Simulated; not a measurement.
# BP (F-43m): zone-centre modes under pressure, part 3 of 3

Wanted: Grüneisen parameters and pressure coefficients of the modes of BP (F-43m).

DFT LDA, scalar-relativistic, plane waves, PAW; PAW set soft_1.

So far, highest optical mode at the zone centre (no LO-TO term) (cm⁻¹): step 4 (modes at rest) 821; step 6 (volume ratio 1.06) 774.

## Step 7: Ground state of a member: 0.9 times the volume at rest

The cell is set to 0.9 times the volume at rest; symmetry leaves nothing else free, so this is a single point.

input.yaml

```yaml
crystal:
  lattice:
    - [0.0, 2.1678048226, 2.1678048226]
    - [2.1678048226, 0.0, 2.1678048226]
    - [2.1678048226, 2.1678048226, 0.0]
  atoms:
    - { symbol: B, position: [0.0, 0.0, 0.0] }
    - { symbol: P, position: [0.75, 0.75, 0.75] }
kpoints:
  mp_grid: { grid: [12, 12, 12] }
hamiltonian:
  xc: lda
  pseudopotentials: { kind: paw, paw: { folder: soft_1 }, xc_functional: pbe }
scf:
  occupations: { method: gaussian, width: 0.02 }
output:
  forces: true
  stress: true
  eigenvalues: true
```

The run is started by

```bash
$ dft run input.yaml --threads 4 --pin off --max-ram 10240MiB --backend cpu --events-out ev --progress --plain --runs-dir out
```

Numbers of over 12 decimals in the logs are rounded to 6 here.

Output:

```text
[...]
Crystal: 2 atoms, lattice volume = 20.375 Å³
Basis set: ecut = 420 eV, 411 PW (Γ)
Bands: 8, of which v1, the nominal top of the filled ones, is band 4 counted from 1 (3 counted from 0)
Symmetry: 24 space group operations
[...]
k-points: 72 of 1728 (time reversal used)
[...]
Free energy (F): -876.490930 eV
[...]
Internal energy: -876.490930 eV  (E = F + TS)
E sigma→0 (E₀):  -876.490930 eV
Fermi energy:    11.481147 eV
[...]
--- Stress (GPa, compression-positive) ---
       22.525373       0.000000      -0.000000
        0.000000      22.525373       0.000000
       -0.000000       0.000000      22.525373
  P = ⅓ Tr σ = 22.5254 GPa (225.254 kbar)
--- Band table (eV; the first three rows and the last of 72) ---
[...]
[key lines of the parts left out:]
SCF converged after 7 iterations
```

The job ended after 0.71 s (4 threads of Arm Neoverse V1, shared host; peak memory 0.26 GiB; 2.1 s of CPU time).

This step gave:

- pressure: 22.53 GPa
- gap on the k-mesh: 1.006 eV
- volume per atom: 10.19 Å³

The forces vanish by symmetry, at a pressure of 22.53 GPa.

## Step 8: Zone-centre modes of the member: 0.9 times the volume at rest

The zone-centre modes follow for 0.9 times the volume at rest, with the response to a field.

input.yaml: that of step 7 with these lines changed.

```diff
@@ -14,6 +14,8 @@
 scf:
-  occupations: { method: gaussian, width: 0.02 }
+  occupations: { method: fixed }
 output:
-  forces: true
-  stress: true
   eigenvalues: true
+phonons:
+  method: dfpt
+  dielectric: true
+  rigid_motions: translations
```

Output:

```text
[...]
Crystal: 2 atoms, lattice volume = 20.375 Å³
Basis set: ecut = 420 eV, 411 PW (Γ), exchange–correlation on 48×48×48 points (8 copies of the dense FFT grid, shifted against one another)
Bands: 8, of which v1, the nominal top of the filled ones, is band 4 counted from 1 (3 counted from 0)
Symmetry: 24 space group operations
k-points: 280 of 1728 (irreducible under 4 space group operations, time reversal used)
[...]
optical modes at Γ + LO–TO along q̂ = [1.0000, 0.0000, 0.0000]:
      ω (cm⁻¹)  modes    IR ((D/Å)²/amu)
[...]
optical modes at Γ + LO–TO along q̂ = [0.0000, 1.0000, 0.0000]:
      ω (cm⁻¹)  modes    IR ((D/Å)²/amu)
        911.65      2             5.6225
        929.08      1             2.8112
  optical modes at Γ + LO–TO along q̂ = [0.0000, 0.0000, 1.0000]:
      ω (cm⁻¹)  modes    IR ((D/Å)²/amu)
        911.65      2             5.6225
        929.08      1             2.8112
[key lines of the parts left out:]
SCF converged after 7 iterations
Free energy (F): -876.490930 eV
Fermi energy:    10.978176 eV
```

Run time: 11 s. Hardware: 4 threads; peak memory 0.49 GiB; 38 s of CPU time.

This step gave:

```yaml
sum_rule_residual_before_enforcement: 2.59e-4 eV/Å²
miss_of_the_charge_sum_rule: 9.63e-5 e
estimated_error_of_the_dielectric_tensor: 0.02540
estimated_error_of_the_born_charges: 0.005426 e
highest_optical_mode_at_the_zone_centre_no_lo_to_term: 911.6 cm⁻¹
lowest_optical_zone_centre_mode: 911.6 cm⁻¹
mean_high_frequency_dielectric_constant: 9.171
largest_born_charge_third_of_the_trace: -0.9882 e
mean_static_dielectric_constant: 9.526
top_of_the_zone_centre_spectrum_with_the_field: 929.1 cm⁻¹
```

Without the LO-TO term. Patterns of degenerate modes are one choice out of their space. The modes at Γ (shares of kinetic energy by element, %):

```tsv
mode	frequency (cm⁻¹)	symmetry	B %	P %
1	0.0	acoustic	26	74
2	0.0	acoustic	26	74
3	0.0	acoustic	26	74
4	911.6	T2	74	26
5	911.6	T2	74	26
6	911.6	T2	74	26
```

Transverse modes. Lines of the infrared spectrum (strongest = 100):

```tsv
position (cm⁻¹)	label	relative intensity
912	T2	100
```

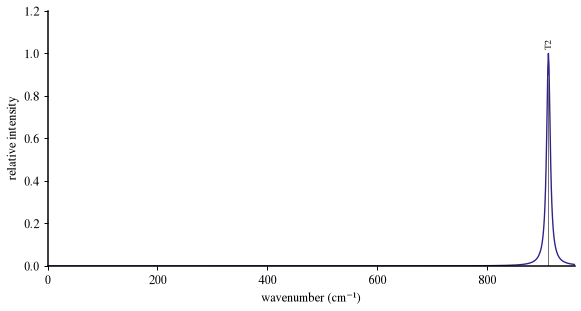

The infrared spectrum, broadened with Lorentzians of width 8 cm⁻¹; bars mark the lines.

The optical mode without the LO-TO term lies at 911.6 cm⁻¹.

For the highest optical mode at the zone centre (no LO-TO term), step 4 gave 821 cm⁻¹; this run, with volume ratio 0.9, gives 912 cm⁻¹ (+11 %).

## Step 9: The series together

The members are set side by side, also those not shown above.

Each row is one cell with its response, relaxed at fixed volume as far as symmetry leaves anything free; energies are extrapolated to zero smearing, and E0 is that at rest; shape and atoms are relaxed in each cell where symmetry leaves them free. State of the crystal along the series:

```tsv
volume ratio	V (Å³/atom)	pressure (GPa)	E - E0 (meV/atom)	gap on mesh (eV)	ε∞	ε0	largest Born charge in size, a third of the trace (e)	top mode with the field, highest of q along x, y and z (cm⁻¹)
0.9	10.19	22.52	73.25	1.006	9.171	9.526	0.9882	929.1
0.92	10.41	17.12	45.3	1.035	9.17	9.48	0.9148	907.1
0.94	10.64	12.21	24.65	1.064	9.17	9.439	0.8434	886.1
0.96	10.87	7.742	10.6	1.091	9.172	9.404	0.7738	866
0.98	11.09	3.687	2.573	1.118	9.177	9.374	0.7061	846.7
0.99	11.21	1.799	0.6373	1.131	9.18	9.361	0.673	837.4
1	11.32	6.82e-5	0	1.144	9.184	9.349	0.6402	828.2
1.02	11.55	-3.352	2.41	1.169	9.194	9.33	0.5761	810.6
1.04	11.77	-6.399	9.334	1.192	9.206	9.316	0.5135	793.6
1.06	12	-9.168	20.36	1.216	9.221	9.309	0.4526	777.3
```

Without the LO-TO term; each mode is tracked from rest by its pattern, and modes that stay within 0.3 cm⁻¹ of each other stand once; shape and atoms are relaxed in each cell where symmetry leaves them free. Optical modes along the series:

```tsv
V (Å³/atom)	mode 4 T2 (cm⁻¹)
10.19	911.6
10.41	892.1
10.64	873.4
10.87	855.2
11.09	837.8
11.21	829.3
11.32	820.9
11.55	804.6
11.77	788.9
12	773.7
```

From cubic fits (parabolas where under five rows exist) of ln ω and P against ln V through the rows within about 4 % of rest: γ = −d ln ω / d ln V and dω/dP = γ ω / B. Slopes at rest:

```tsv
mode	fitted frequency at rest (cm⁻¹)	Grüneisen parameter γ	dω/dP (cm⁻¹/GPa)
mode 4 T2	820.9	1.01	4.71
longitudinal mode	828.3	1.09	5.14
```

## Step 10: Results

| Quantity | Value |
| --- | --- |
| members | 10 |
| highest optical mode at the zone centre (no LO-TO term), at rest | 820.9 cm⁻¹ |
| bulk modulus at rest | 176 GPa |
| mode 4 T2, γ | 1.01 |
| longitudinal mode, γ | 1.09 |

What this shows: The series spans -9.2 to 22.5 GPa, and the slope at rest gives a bulk modulus of 176 GPa. The transverse optical mode has γ = 1.01 and moves by 4.7 cm⁻¹ for each GPa, the longitudinal one has γ = 1.09 and moves by 5.1. ε∞ is 9.18 at rest, with d ln ε∞ / d ln V = 0.04. One k mesh and one cutoff serve the ground states and modes of all volumes; the field response picks its own mesh. These are harmonic frequencies at zero temperature: anharmonic shifts, linewidths and thermal expansion are left out. The PAW files were made for PBE; the program adapts parts of them to the functional of the run, but their partial waves stay those of PBE, an approximation that was not tested in this session. Only the zone centre was solved, so an instability at another wavevector cannot show here.

[Logs are printed without paths, hosts, clocks, repeated set-up lines and the standing remarks that a program may print on its own settings, such as how far it seeks lower states.]

[Hosts, paths, dates, database ids (printed as entryN), source tags and the programs' standing remarks are cut or masked in the printed files.]
